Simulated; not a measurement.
**Field-gradient calculation of MgMn₃CrO₈ (part 1 of 3)**

The run: field-gradient calculation of MgMn₃CrO₈ (13 atoms in the cell). Method and program: DFT, PBE, plane-wave PAW, default files, scalar-relativistic, spin-polarised.

The structure derives from a Materials Project entry. Figures and captions count atoms from 1; the log counts them from 0 in places.

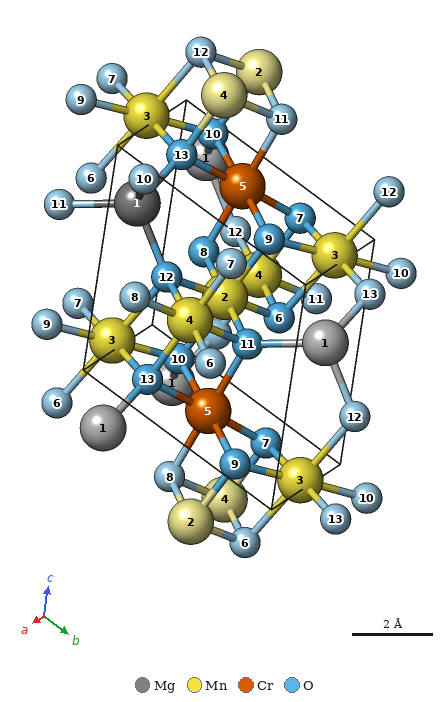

Figure 1. The input geometry (ball-and-stick view of the cell of the calculation, seen slightly off an axis; neighbours outside the cell are drawn fainter; atoms are numbered from 1 in the order of the input).

**Key numbers**

- outcome: converged
- space group (tolerance 0.01 Å): P1 (1)
- electrons treated: 117
- free energy: −21542.2149 eV
- Fermi energy: 8.985 eV
- net moment of the cell: 6.95 μB
- integrated absolute moment: 12.98 μB
- pressure: −6.55 GPa
- field gradient V_zz (10²¹ V/m²): Mg −0.28, Mn 2.51, Mn −2.82, Mn 2.36, Cr 1.66, O −6.48, O 4.05, O −4.26 (the first 8 of 13 sites)
- largest force (length of the vector): 0.627 eV/Å
- hardware: 1 thread of AMD EPYC (Zen 5), 128 GiB of memory available, shared host
- wall time: 3.4 min
- peak memory: 1.9 GiB

**Remarks**

The electronic state found may not be the lowest one. The program warns: another magnetic order may lie lower; the state was not tested for a lower one. The cell is under a tension of 6.5 GPa at this level, so it is not at its equilibrium volume.

**Input**
```yaml
crystal:
  lattice:
    - [5.8474294636, 0.0, 0.0]
    - [-0.0272222918, 5.9184321237, 0.0]
    - [-2.9062675562, -2.8684268506, 4.311596676]
  atoms:
    - { symbol: Mg, position: [0.846365, 0.09119, 0.768498] }
    - { symbol: Mn, position: [0.458803, 0.463325, 0.50465], spin: 3.0 }
    - { symbol: Mn, position: [0.460167, 0.956878, 0.996282], spin: 3.0 }
    - { symbol: Mn, position: [0.968421, 0.463548, 0.50455], spin: 3.0 }
    - { symbol: Cr, position: [0.4614, 0.467029, 0.999915], spin: 4.0 }
    - { symbol: O, position: [0.203717, 0.66194, 0.483588] }
    - { symbol: O, position: [0.209852, 0.691485, 0.946099] }
    - { symbol: O, position: [0.226019, 0.260315, 0.532097] }
    - { symbol: O, position: [0.660068, 0.692408, 0.94435] }
    - { symbol: O, position: [0.255548, 0.226606, 0.042296] }
    - { symbol: O, position: [0.700495, 0.676711, 0.476098] }
    - { symbol: O, position: [0.715544, 0.24636, 0.510338] }
    - { symbol: O, position: [0.708601, 0.227205, 0.041239] }
magnetization:
  spin_polarized: true
kpoints:
  mp_grid: { grid: [5, 5, 6] }
scf:
  occupations: { method: fermi_dirac, width: 0.02 }
hamiltonian:
  xc: pbe
  pseudopotentials: { kind: paw }
output:
  forces: true
  stress: true
  populations: true
  efg:
    quadrupole_moments_barn: { Mg: 0.1994, Mn: 0.33, Cr: -0.15, O: -0.02558 }
    contact_densities: true
```

Run as:
```bash
dft run input.yaml --threads 1 --pin off --max-ram 3072MiB --backend cpu --events-out ev --progress --plain --runs-dir out
```

**The program's output**
```
Engine: dft, x86_64-unknown-linux-gnu
Pseudopotentials: kind: paw
Pseudopotential: Mg, paw, valence charge 10, recommended cutoff 420 eV (normal), Mg.paw
Pseudopotential: Mn, paw, valence charge 15, recommended cutoff 420 eV (normal), Mn.paw
Pseudopotential: Cr, paw, valence charge 14, recommended cutoff 420 eV (normal), Cr.paw
Pseudopotential: O, paw, valence charge 6, recommended cutoff 420 eV (normal), O.paw
Functional definition: PBE
  parameter kappa = 0.804
  parameter beta = 0.06672455060314922
  exchange = pbe_x(kappa = kappa, mu = beta*pi^2/3)
  correlation = pbe_c(beta = beta)
Crystal: 13 atoms, lattice volume = 149.214 Å³
Basis set: ecut = 420 eV, 2879 PW (Γ), exchange–correlation on 80×80×80 points (8 copies of the dense FFT grid, shifted against one another)
Bands: 78, of which v1, the nominal top of the filled ones, is band 59 counted from 1 (58 counted from 0)
Symmetry: 1 space group operations
Space group: P1 (ITA 1), of the structure as read, at distance tolerance 5.3e-5 Å
Magnetic group: BNS 1.1 (UNI 1), of the structure as read, at distance tolerance 5.3e-5 Å
k-points: 76 of 150 (time reversal used)
Non-local potential: Mg, projectors of the file, l = 0: 3, l = 1: 2, l = 2: 1
Non-local potential: Mn, projectors of the file, l = 0: 3, l = 1: 2, l = 2: 3, l = 3: 1
Non-local potential: Cr, projectors of the file, l = 0: 3, l = 1: 2, l = 2: 3, l = 3: 1
Non-local potential: O, projectors of the file, l = 0: 2, l = 1: 2, l = 2: 1
PAW form: soft (Blöchl's): semilocal exchange-correlation on the pseudo side does not see the compensation charge
PAW one-centre angular grid: Mg, 110 points (default); XC on 64 Gauss nodes
PAW one-centre angular grid: Mn, 590 points (default); XC on 64 Gauss nodes
PAW one-centre angular grid: Cr, 590 points (default); XC on 64 Gauss nodes
PAW one-centre angular grid: O, 110 points (default); XC on 64 Gauss nodes
Initial density: superposition of atomic densities (chi_scale 0.1, normalization cell, long waves kept (reshape's long-wave potential 0.10 eV rms))
Starting moments: Σ|m| = 13 μB on 4 of 13 sites
Initial wavefunctions: pseudopotential atomic-orbital guess
Functional: x = pbe(κ = 0.804, μ = 0.2195149727645171), c = pbe(β = 0.06672455060314922)
```
